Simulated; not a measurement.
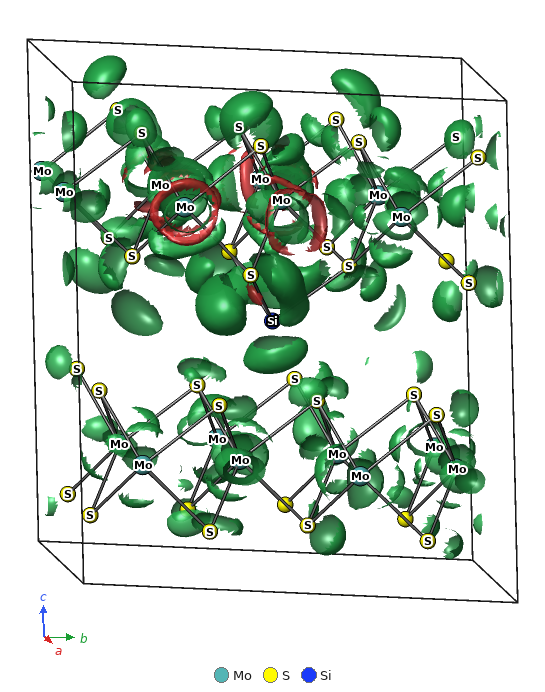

Figure 1: Interstitial Si in MoS2 (48-site supercell, charge +1 at the neutral defect's positions). Change of density from the neutral defect, for each electron removed, positive where density is lost: green surfaces at +0.003 and red ones at −0.003 1/Å³, in the supercell (defect at the centre) seen slightly off an axis (the regions close to the nuclei are left out). Cores are masked to 1.0 Å (Mo), 0.7 Å (S) and 0.8 Å (Si).

Host space group R3m; k mesh 2×1×1, Gaussian smearing of 0.05 eV; spin-polarised; the charge is compensated by a uniform background, with no correction for the cell's size. The Si atom has relaxed 0.8 Å away from where it was put; distances are from its end position. Periodic copies of the defect are only 6.3 Å apart, so its states may overlap. The defect started at one place with small seeded moments; other sites and spin states weren't tried.

Computed with an electronic-structure code, DFT PBE, scalar-relativistic, plane waves, PAW.

Core electrons are frozen (PAW), so the fields are smoothed inside the atomic spheres.

> Where does the charge come from or go?

The map is the change of the whole density, so it holds the host's screening as well as the carrier: under 10 % of it stands above the even share that like atoms far from the site hold, and about 15 % lies on the seven atoms within 2.6 Å of the site, out of 49.
- Shares are sums over atomic cells sized by the Bader volumes.
- Neither charge state keeps a moment in this calculation; in the one with an odd electron count both spins share partly filled bands, which isn't shown to be the ground state.
- The charged cell has no gap at its Fermi level and the moment changes by less than the charge: the charge is exchanged largely with partly filled bands or levels, so in this small cell it isn't a clean charge state of the defect, whatever the isolated defect does.
- The neutral cell has no gap at its Fermi level: its highest electrons sit in a partly filled band, so moments needn't be whole; PBE's narrow gaps, its spreading of carriers and the small cell can add to this.

Run times: 3.9 min (charged defect), 7.5 s (perfect supercell) and 3 min (neutral defect), on 4 threads of Intel(R) Xeon(R) Platinum 8488C (Sapphire Rapids), on a shared host.
